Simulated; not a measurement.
Geometry relaxation, with input and output: Ti (part 1 of 2)

The run: geometry relaxation of Ti (4 atoms in the cell). Method and program: DFT LDA, scalar-relativistic, plane waves, PAW, no spin polarisation.

The structure was made by swapping elements on the sites of another compound; it need not be a known phase. It belongs to a series of runs on one base structure; here: Si -> Ti on all its sites, cell and atoms relaxed.

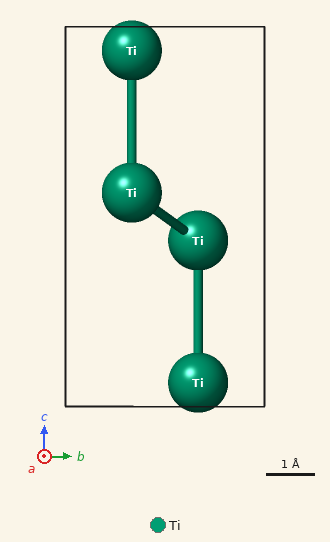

The input geometry (ball-and-stick view of the cell of the calculation, along the a axis).

### Input
```yaml
crystal:
  lattice:
    - [4.8631265776, 0.0, 0.0]
    - [-2.4315632888, 4.211591158, 0.0]
    - [0.0, 0.0, 8.0444459812]
  atoms:
    - { symbol: Ti, position: [0.3333333333, 0.6666666667, 0.0630332895] }
    - { symbol: Ti, position: [0.6666666667, 0.3333333333, 0.5630332895] }
    - { symbol: Ti, position: [0.3333333333, 0.6666666667, 0.4369667105] }
    - { symbol: Ti, position: [0.6666666667, 0.3333333333, 0.9369667105] }
basis:
  ecutwfc: 420
kpoints:
  mp_grid: { grid: [6, 6, 4] }
hamiltonian:
  xc: lda
scf:
  occupations: { method: gaussian, width: 0.1 }
output:
  forces: true
  stress: true
  eigenvalues: true
relax:
  adjacent_minimum: "off"
  f_tol: 0.05
  max_steps: 60
  cell: { stress_tol: 0.5 }
```

Machine: 1 thread of Intel Xeon @ 2.50GHz (Skylake/Cascade Lake), 189 GiB of memory available, shared host.

Launch command:
```bash
dft run input.yaml --threads 1 --pin off --max-ram 2560MiB --backend cpu --events-out ev --progress --plain --runs-dir out
```

### The program's output
```
Engine: dft, x86_64-unknown-linux-gnu
Pseudopotentials: kind: paw
Pseudopotential: Ti, paw, valence charge 12, recommended cutoff 420 eV (normal), Ti.paw
Functional definition: SPW92
  exchange = slater_x
  correlation = pw_c
Crystal: 4 atoms, lattice volume = 164.762 Å³
Basis set: ecut = 420 eV, 3237 PW (Γ)
Bands: 29, of which v1, the nominal top of the filled ones, is band 24 counted from 1 (23 counted from 0)
Symmetry: 24 space group operations
Space group: P63/mmc (ITA 194), of the structure as read, at distance tolerance 5.5e-5 Å
k-points: 21 of 144
Non-local potential: Ti, projectors of the file, l = 0: 3, l = 1: 2, l = 2: 3, l = 3: 1
PAW form: soft (Blöchl's): semilocal exchange-correlation on the pseudo side does not see the compensation charge
PAW frozen core: Ti, regenerated for the run's functional, and the local potential with it (the file was generated under x = pbe(κ = 0.804, μ = 0.2195149727645171), c = pbe(β = 0.06672455060314922))
PAW one-centre angular grid: Ti, 590 points (default); XC on 64 Gauss nodes
Initial density: superposition of atomic densities (neutral atoms: chi_scale 0, normalization atom), corrected by the library's trained network
Initial wavefunctions: pseudopotential atomic-orbital guess
Functional: x = slater, c = lda
SCF iter   1: F=—  HF=-9788.035163 eV  |F-HF|=—  |Δ(HF+E_count)|=         —  Δρ=4.82e-3  dr2=6.47e-2  ethr=1.77e-3  ⟨swp⟩=4.9  Hψ=5501  notcnv=0
automatic band count: the SCF goes on with 34 bands, as 29 were too few: the levels above may hold too much charge
preconditioner: auto → LDOS  [metal: Δε(μ)=0.009 eV  Ē_g=1.332 eV  σ=0.100 eV  W_gap=0.05  n_scr=34 (ndim 8)  ℏωp=11.6 eV  f_vac=0.010  D(μ)=29.54/eV (n_scr^D=548)  β→1.0]
SCF iter   2: F=—  HF=-9788.025298 eV  |F-HF|=—  |Δ(HF+E_count)|=   9.87e-3  Δρ=1.74e-3  dr2=6.52e-3  ethr=1.35e-4  ⟨swp⟩=1.0  Hψ=883  notcnv=0
SCF iter   3: F=—  HF=-9788.026586 eV  |F-HF|=—  |Δ(HF+E_count)|=   1.29e-3  Δρ=2.70e-3  dr2=9.27e-3  ethr=1.36e-5  ⟨swp⟩=3.0  Hψ=1405  notcnv=0
SCF iter   4: F=—  HF=-9788.024742 eV  |F-HF|=—  |Δ(HF+E_count)|=   1.84e-3  Δρ=6.57e-4  dr2=6.63e-4  ethr=1.36e-5  ⟨swp⟩=2.4  Hψ=1072  notcnv=0
SCF iter   5: F=—  HF=-9788.024668 eV  |F-HF|=—  |Δ(HF+E_count)|=   7.39e-5  Δρ=1.30e-4  dr2=3.32e-5  ethr=1.38e-6  ⟨swp⟩=1.4  Hψ=726  notcnv=0
SCF iter   6: F=—  HF=-9788.024659 eV  |F-HF|=—  |Δ(HF+E_count)|=   8.95e-6  Δρ=2.92e-5  dr2=1.43e-6  ethr=6.91e-8  ⟨swp⟩=2.1  Hψ=866  notcnv=0
SCF iter   7: F=-9788.024660 eV  HF=-9788.024660 eV  |F-HF|=1.51e-8  |Δ(HF+E_count)|=   6.32e-7  Δρ=9.04e-6  dr2=9.41e-8  ethr=2.08e-10  ⟨swp⟩=7.8  Hψ=3158  notcnv=0
SCF 1 converged in 7 iterations: F = -9788.024660 eV  dr2 = 9.41e-8
  greatest PAW one-centre occupation: 0.999 electrons in one spin orbital (limit 2), on the Ti atom at site 3 (counted from 0), in its partial waves of l = 0
relax step   1: F+E_penalty+E_count = -9788.02466008 eV  Δ(F+E_penalty+E_count) = +0.000e0 eV  max|allowed force component| = 1.073e-1 eV/Å  Δτ_max = 0.0000 Å  P = -9.220 GPa  Ω = 164.762 Å³  (7 SCF iters, dr2 threshold 1.00e-7 eV, accepted)
Crystal: 4 atoms, lattice volume = 141.767 Å³
Basis set: ecut = 420 eV, 2779 PW (Γ)
Bands: 34, of which v1, the nominal top of the filled ones, is band 24 counted from 1 (23 counted from 0)
Initial density: handed on by an earlier stage of this run
Initial wavefunctions: those handed on with the density
iter 1 solved again at ethr=3.91e-5 eV; its pass at ethr=3.10e-3 eV (dr2=1.88e-2 eV) is discarded
SCF iter   1: F=—  HF=-9789.373975 eV  |F-HF|=—  |Δ(HF+E_count)|=         —  Δρ=4.23e-3  dr2=1.89e-2  ethr=3.91e-5  ⟨swp⟩=1.0  Hψ=4137  notcnv=0
preconditioner: auto → Kerker (q_TF=auto, 2.278 Å⁻¹)  [metal: Δε(μ)=0.009 eV  Ē_g=1.521 eV  σ=0.100 eV  W_gap=0.05  n_scr=34 (ndim 8)  ℏωp=12.5 eV  f_vac=0.001  D(μ)=25.73/eV (n_scr^D=450)]
SCF iter   2: F=—  HF=-9789.371251 eV  |F-HF|=—  |Δ(HF+E_count)|=   2.72e-3  Δρ=1.63e-3  dr2=2.70e-3  ethr=3.91e-5  ⟨swp⟩=1.0  Hψ=714  notcnv=0
SCF iter   3: F=—  HF=-9789.371148 eV  |F-HF|=—  |Δ(HF+E_count)|=   1.03e-4  Δρ=8.56e-4  dr2=1.61e-3  ethr=5.62e-6  ⟨swp⟩=1.0  Hψ=716  notcnv=0
SCF iter   4: F=—  HF=-9789.370938 eV  |F-HF|=—  |Δ(HF+E_count)|=   2.10e-4  Δρ=2.91e-4  dr2=2.62e-4  ethr=3.36e-6  ⟨swp⟩=1.1  Hψ=717  notcnv=0
SCF iter   5: F=—  HF=-9789.370907 eV  |F-HF|=—  |Δ(HF+E_count)|=   3.06e-5  Δρ=8.57e-5  dr2=1.86e-5  ethr=5.45e-7  ⟨swp⟩=2.1  Hψ=833  notcnv=0
SCF iter   6: F=—  HF=-9789.370914 eV  |F-HF|=—  |Δ(HF+E_count)|=   7.24e-6  Δρ=3.19e-5  dr2=2.37e-6  ethr=3.87e-8  ⟨swp⟩=2.0  Hψ=812  notcnv=0
SCF iter   7: F=-9789.370915 eV  HF=-9789.370915 eV  |F-HF|=1.03e-8  |Δ(HF+E_count)|=   7.71e-7  Δρ=1.02e-5  dr2=1.92e-7  ethr=8.33e-10  ⟨swp⟩=6.5  Hψ=2734  notcnv=0
SCF 2 converged in 7 iterations: F = -9789.370915 eV  dr2 = 1.92e-7
[... from here on the iterations of each SCF are left out, up to the last one ...]
relax step   2: F+E_penalty+E_count = -9789.37091509 eV  Δ(F+E_penalty+E_count) = -1.346e0 eV  max|allowed force component| = 1.550e-1 eV/Å  Δτ_max = 0.0098 Å  P = -9.368 GPa  Ω = 141.767 Å³  energy of the carried Pulay correction = +1.632e-3 eV  (7 SCF iters, dr2 threshold 4.00e-7 eV, accepted)
Crystal: 4 atoms, lattice volume = 122.718 Å³
Basis set: ecut = 420 eV, 2407 PW (Γ)
preconditioner: auto → Kerker (q_TF=auto, 2.333 Å⁻¹)  [metal: Δε(μ)=0.003 eV  Ē_g=1.721 eV  σ=0.100 eV  W_gap=0.02  n_scr=22 (ndim 8)  ℏωp=13.4 eV  f_vac=0.000  D(μ)=20.27/eV (n_scr^D=336)]
SCF 3 converged in 7 iterations: F = -9790.495482 eV  dr2 = 1.92e-7
relax step   3: F+E_penalty+E_count = -9790.49548216 eV  Δ(F+E_penalty+E_count) = -1.125e0 eV  max|allowed force component| = 3.997e-1 eV/Å  Δτ_max = 0.0267 Å  P = -8.858 GPa  Ω = 122.718 Å³  energy of the carried Pulay correction = +3.183e-3 eV  (7 SCF iters, dr2 threshold 4.00e-7 eV, accepted)
Crystal: 4 atoms, lattice volume = 108.176 Å³
Basis set: ecut = 420 eV, 2093 PW (Γ)
preconditioner: auto → Kerker (q_TF=auto, 2.383 Å⁻¹)  [metal: Δε(μ)=0.046 eV  Ē_g=1.971 eV  σ=0.100 eV  W_gap=0.25  n_scr=22 (ndim 8)  ℏωp=14.3 eV  f_vac=0.000  D(μ)=12.17/eV (n_scr^D=158)]
the search or the solves at the SCF's close seem to have found levels that the self-consistency loop had missed (the run counts 1). By its estimate they hold under 1e-12 electrons; where the run keeps them, the occupations were computed again with them
SCF 4 converged in 7 iterations: F = -9791.531786 eV  dr2 = 2.17e-7
relax step   4: F+E_penalty+E_count = -9791.53178596 eV  Δ(F+E_penalty+E_count) = -1.036e0 eV  max|allowed force component| = 1.074e0 eV/Å  Δτ_max = 0.0806 Å  P = -8.342 GPa  Ω = 108.176 Å³  energy of the carried Pulay correction = +4.513e-3 eV  (7 SCF iters, dr2 threshold 4.00e-7 eV, accepted)
Crystal: 4 atoms, lattice volume = 96.496 Å³
Basis set: ecut = 420 eV, 1863 PW (Γ)
preconditioner: auto → Kerker (q_TF=auto, 2.429 Å⁻¹)  [metal: Δε(μ)=0.059 eV  Ē_g=2.290 eV  σ=0.100 eV  W_gap=0.31  n_scr=22 (ndim 8)  ℏωp=15.1 eV  f_vac=0.000  D(μ)=10.22/eV (n_scr^D=134)]
SCF 5 converged in 7 iterations: F = -9792.629017 eV  dr2 = 9.43e-8
relax step   5: F+E_penalty+E_count = -9792.62901678 eV  Δ(F+E_penalty+E_count) = -1.097e0 eV  max|allowed force component| = 3.571e-1 eV/Å  Δτ_max = 0.1394 Å  P = -7.437 GPa  Ω = 96.496 Å³  energy of the carried Pulay correction = +5.687e-3 eV  (7 SCF iters, dr2 threshold 4.00e-7 eV, accepted)
Crystal: 4 atoms, lattice volume = 88.716 Å³
Basis set: ecut = 420 eV, 1725 PW (Γ)
preconditioner: auto → Kerker (q_TF=auto, 2.463 Å⁻¹)  [metal: Δε(μ)=0.038 eV  Ē_g=2.496 eV  σ=0.100 eV  W_gap=0.21  n_scr=22 (ndim 8)  ℏωp=15.8 eV  f_vac=0.000  D(μ)=9.99/eV (n_scr^D=134)]
SCF 6 converged in 7 iterations: F = -9793.246780 eV  dr2 = 8.60e-8
relax step   6: F+E_penalty+E_count = -9793.24677983 eV  Δ(F+E_penalty+E_count) = -6.178e-1 eV  max|allowed force component| = 3.958e-1 eV/Å  Δτ_max = 0.0365 Å  P = -5.620 GPa  Ω = 88.716 Å³  energy of the carried Pulay correction = +6.527e-3 eV  (7 SCF iters, dr2 threshold 4.00e-7 eV, accepted)
Crystal: 4 atoms, lattice volume = 83.573 Å³
Basis set: ecut = 420 eV, 1639 PW (Γ)
preconditioner: auto → Kerker (q_TF=auto, 2.487 Å⁻¹)  [metal: Δε(μ)=0.016 eV  Ē_g=2.656 eV  σ=0.100 eV  W_gap=0.09  n_scr=22 (ndim 8)  ℏωp=16.2 eV  f_vac=0.000  D(μ)=10.06/eV (n_scr^D=134)]
SCF 7 converged in 7 iterations: F = -9793.888005 eV  dr2 = 1.45e-7
relax step   7: F+E_penalty+E_count = -9793.88800492 eV  Δ(F+E_penalty+E_count) = -6.412e-1 eV  max|allowed force component| = 6.448e-1 eV/Å  Δτ_max = 0.0395 Å  P = -3.083 GPa  Ω = 83.573 Å³  energy of the carried Pulay correction = +7.110e-3 eV  (7 SCF iters, dr2 threshold 4.00e-7 eV, accepted)
Crystal: 4 atoms, lattice volume = 78.988 Å³
Basis set: ecut = 420 eV, 1529 PW (Γ)
preconditioner: auto → Kerker (q_TF=auto, 2.511 Å⁻¹)  [metal: Δε(μ)=0.015 eV  Ē_g=2.837 eV  σ=0.100 eV  W_gap=0.08  n_scr=22 (ndim 8)  ℏωp=16.7 eV  f_vac=0.000  D(μ)=8.30/eV (n_scr^D=108)]
SCF 8 converged in 7 iterations: F = -9794.533669 eV  dr2 = 7.27e-8
relax step   8: F+E_penalty+E_count = -9794.53366872 eV  Δ(F+E_penalty+E_count) = -6.457e-1 eV  max|allowed force component| = 6.372e-1 eV/Å  Δτ_max = 0.0530 Å  P = +0.773 GPa  Ω = 78.988 Å³  energy of the carried Pulay correction = +7.648e-3 eV  (7 SCF iters, dr2 threshold 4.00e-7 eV, accepted)
Crystal: 4 atoms, lattice volume = 77.060 Å³
Basis set: ecut = 420 eV, 1499 PW (Γ)
preconditioner: auto → Kerker (q_TF=auto, 2.521 Å⁻¹)  [metal: Δε(μ)=0.045 eV  Ē_g=3.002 eV  σ=0.100 eV  W_gap=0.24  n_scr=20 (ndim 8)  ℏωp=16.9 eV  f_vac=0.000  D(μ)=7.75/eV (n_scr^D=108)]
SCF 9 converged in 7 iterations: F = -9795.083337 eV  dr2 = 8.52e-8
relax step   9: F+E_penalty+E_count = -9795.08333741 eV  Δ(F+E_penalty+E_count) = -5.497e-1 eV  max|allowed force component| = 3.110e-1 eV/Å  Δτ_max = 0.0748 Å  P = +4.331 GPa  Ω = 77.060 Å³  energy of the carried Pulay correction = +7.880e-3 eV  (7 SCF iters, dr2 threshold 4.00e-7 eV, accepted)
Crystal: 4 atoms, lattice volume = 82.198 Å³
Basis set: ecut = 420 eV, 1617 PW (Γ)
preconditioner: auto → Kerker (q_TF=auto, 2.494 Å⁻¹)  [metal: Δε(μ)=0.048 eV  Ē_g=2.972 eV  σ=0.100 eV  W_gap=0.26  n_scr=20 (ndim 8)  ℏωp=16.4 eV  f_vac=0.008  D(μ)=5.58/eV (n_scr^D=70)]
SCF 10 converged in 7 iterations: F = -9795.371861 eV  dr2 = 2.46e-7
relax step  10: F+E_penalty+E_count = -9795.37186095 eV  Δ(F+E_penalty+E_count) = -2.885e-1 eV  max|allowed force component| = 3.770e-1 eV/Å  Δτ_max = 0.0852 Å  P = +2.147 GPa  Ω = 82.198 Å³  energy of the carried Pulay correction = +7.269e-3 eV  (7 SCF iters, dr2 threshold 4.00e-7 eV, accepted)
Crystal: 4 atoms, lattice volume = 88.025 Å³
Basis set: ecut = 420 eV, 1701 PW (Γ)
preconditioner: auto → LDOS  [metal: Δε(μ)=0.018 eV  Ē_g=2.930 eV  σ=0.100 eV  W_gap=0.10  n_scr=20 (ndim 8)  ℏωp=15.8 eV  f_vac=0.037  D(μ)=7.43/eV (n_scr^D=82)  β→1.0]
the search or the solves at the SCF's close seem to have found levels that the self-consistency loop had missed (the run counts 2). By its estimate they hold under 1e-12 electrons; where the run keeps them, the occupations were computed again with them
SCF 11 converged in 7 iterations: F = -9795.332990 eV  dr2 = 2.77e-7
relax step  11: F+E_penalty+E_count = -9795.33299017 eV  Δ(F+E_penalty+E_count) = +3.887e-2 eV  max|allowed force component| = 1.851e-2 eV/Å  Δτ_max = 0.0400 Å  P = +0.404 GPa  Ω = 88.025 Å³  energy of the carried Pulay correction = +6.604e-3 eV  (7 SCF iters, dr2 threshold 4.00e-7 eV, rejected (line search))
Crystal: 4 atoms, lattice volume = 87.078 Å³
Basis set: ecut = 420 eV, 1689 PW (Γ)
preconditioner: auto → Kerker (q_TF=auto, 2.470 Å⁻¹)  [metal: Δε(μ)=0.028 eV  Ē_g=2.825 eV  σ=0.100 eV  W_gap=0.16  n_scr=20 (ndim 8)  ℏωp=15.9 eV  f_vac=0.000  D(μ)=6.85/eV (n_scr^D=70)]
the search or the solves at the SCF's close seem to have found levels that the self-consistency loop had missed (the run counts 4). By its estimate they hold under 1e-12 electrons; where the run keeps them, the occupations were computed again with them
SCF 12 converged in 8 iterations: F = -9795.429454 eV  dr2 = 1.46e-9
relax step  12: F+E_penalty+E_count = -9795.42945445 eV  Δ(F+E_penalty+E_count) = -5.759e-2 eV  max|allowed force component| = 1.582e-2 eV/Å  Δτ_max = 0.0399 Å  P = -1.065 GPa  Ω = 87.078 Å³  energy of the carried Pulay correction = +6.710e-3 eV  (8 SCF iters, accepted)
Crystal: 4 atoms, lattice volume = 86.508 Å³
Basis set: ecut = 420 eV, 1677 PW (Γ)
preconditioner: auto → Kerker (q_TF=auto, 2.473 Å⁻¹)  [metal: Δε(μ)=0.026 eV  Ē_g=2.885 eV  σ=0.100 eV  W_gap=0.15  n_scr=20 (ndim 8)  ℏωp=16.0 eV  f_vac=0.002  D(μ)=5.73/eV (n_scr^D=70)]
the search or the solves at the SCF's close seem to have found levels that the self-consistency loop had missed (the run counts 1). By its estimate they hold under 1e-12 electrons; where the run keeps them, the occupations were computed again with them
SCF 13 converged in 6 iterations: F = -9795.440660 eV  dr2 = 2.84e-7
relax step  13: F+E_penalty+E_count = -9795.44066034 eV  Δ(F+E_penalty+E_count) = -1.121e-2 eV  max|allowed force component| = 2.483e-3 eV/Å  Δτ_max = 0.0017 Å  P = -0.042 GPa  Ω = 86.508 Å³  energy of the carried Pulay correction = +6.775e-3 eV  (6 SCF iters, dr2 threshold 4.00e-7 eV, accepted)
Crystal: 4 atoms, lattice volume = 85.851 Å³
preconditioner: auto → Kerker (q_TF=auto, 2.476 Å⁻¹)  [metal: Δε(μ)=0.043 eV  Ē_g=2.885 eV  σ=0.100 eV  W_gap=0.23  n_scr=20 (ndim 8)  ℏωp=16.0 eV  f_vac=0.000  D(μ)=5.91/eV (n_scr^D=70)]
the search or the solves at the SCF's close seem to have found levels that the self-consistency loop had missed (the run counts 1). By its estimate they hold under 1e-12 electrons; where the run keeps them, the occupations were computed again with them
SCF 14 converged in 6 iterations: F = -9795.442942 eV  dr2 = 7.63e-9
relax step  14: F+E_penalty+E_count = -9795.44294169 eV  Δ(F+E_penalty+E_count) = -2.281e-3 eV  max|allowed force component| = 3.437e-4 eV/Å  Δτ_max = 0.0002 Å  P = +0.211 GPa  Ω = 85.851 Å³  energy of the carried Pulay correction = +6.849e-3 eV  (6 SCF iters, dr2 threshold 4.00e-7 eV, accepted)
Initial wavefunctions: pseudopotential atomic-orbital guess (no wavefunctions were taken with the density)
iter 1 solved again at ethr=3.02e-8 eV; its pass at ethr=3.10e-3 eV (dr2=1.45e-5 eV) is discarded
SCF iter   1: F=—  HF=-9795.439980 eV  |F-HF|=—  |Δ(HF+E_count)|=         —  Δρ=1.93e-4  dr2=3.33e-6  ethr=3.02e-8  ⟨swp⟩=3.4  Hψ=4451  notcnv=0
preconditioner: auto → Kerker (q_TF=auto, 2.476 Å⁻¹)  [metal: Δε(μ)=0.054 eV  Ē_g=2.886 eV  σ=0.100 eV  W_gap=0.29  n_scr=20 (ndim 8)  ℏωp=16.0 eV  f_vac=0.000  D(μ)=5.84/eV (n_scr^D=70)]
SCF iter   2: F=—  HF=-9795.439983 eV  |F-HF|=—  |Δ(HF+E_count)|=   2.77e-6  Δρ=1.05e-4  dr2=1.42e-6  ethr=6.94e-9  ⟨swp⟩=1.1  Hψ=786  notcnv=0
SCF iter   3: F=—  HF=-9795.439984 eV  |F-HF|=—  |Δ(HF+E_count)|=   9.40e-7  Δρ=4.40e-6  dr2=1.02e-8  ethr=2.95e-9  ⟨swp⟩=1.0  Hψ=714  notcnv=0
iter 4 did not close the SCF: its close was put off for the readings that it lacked (scf_convergence_deferred on its scf_iter line)
SCF iter   4: F=-9795.439984 eV  HF=-9795.439984 eV  |F-HF|=2.47e-10  |Δ(HF+E_count)|=  7.31e-10  Δρ=1.19e-6  dr2=1.53e-9  ethr=2.13e-11  ⟨swp⟩=3.0  Hψ=1208  notcnv=0
iter 5 did not close the SCF: its close was put off for the readings that it lacked (scf_convergence_deferred on its scf_iter line)
SCF iter   5: F=-9795.439984 eV  HF=-9795.439984 eV  |F-HF|=8.73e-11  |Δ(HF+E_count)|=  7.09e-10  Δρ=4.19e-7  dr2=3.12e-10  ethr=3.18e-12  ⟨swp⟩=2.0  Hψ=862  notcnv=0
SCF iter   6: F=-9795.439984 eV  HF=-9795.439984 eV  |F-HF|=3.27e-11  |Δ(HF+E_count)|=  2.73e-11  Δρ=1.67e-7  dr2=6.57e-11  ethr=1.00e-12  ⟨swp⟩=2.0  Hψ=1659  notcnv=0
SCF 15 converged in 6 iterations: F = -9795.439984 eV  dr2 = 6.57e-11
relax step  15: F+E_penalty+E_count = -9795.43998395 eV  Δ(F+E_penalty+E_count) = +2.958e-3 eV  max|allowed force component| = 3.444e-4 eV/Å  Δτ_max = 0.0000 Å  P = +0.208 GPa  Ω = 85.851 Å³  stress off target by 2.77e-1 GPa  SCF on the basis re-selected at this cell (its energy is not comparable with the rows above)  (6 SCF iters)
```

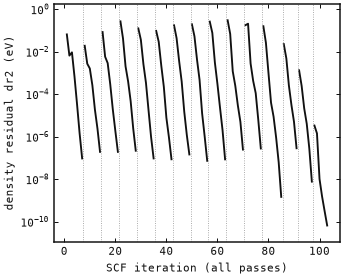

Convergence of the self-consistent field: density residual dr2 against the SCF iteration. The dotted lines part the SCF passes of the relaxation: geometry steps, rejected trials and re-solves on a re-selected basis. The 15 passes take 6 to 8 iterations each, 103 in all.

Run time: the LDA cell relaxation behind this (4 atoms in its input) took 3.1 min of wall time on one thread of Intel Xeon at 2.5 GHz (Skylake/Cascade Lake). The machine was shared, so the time is rough. The program was a development build.
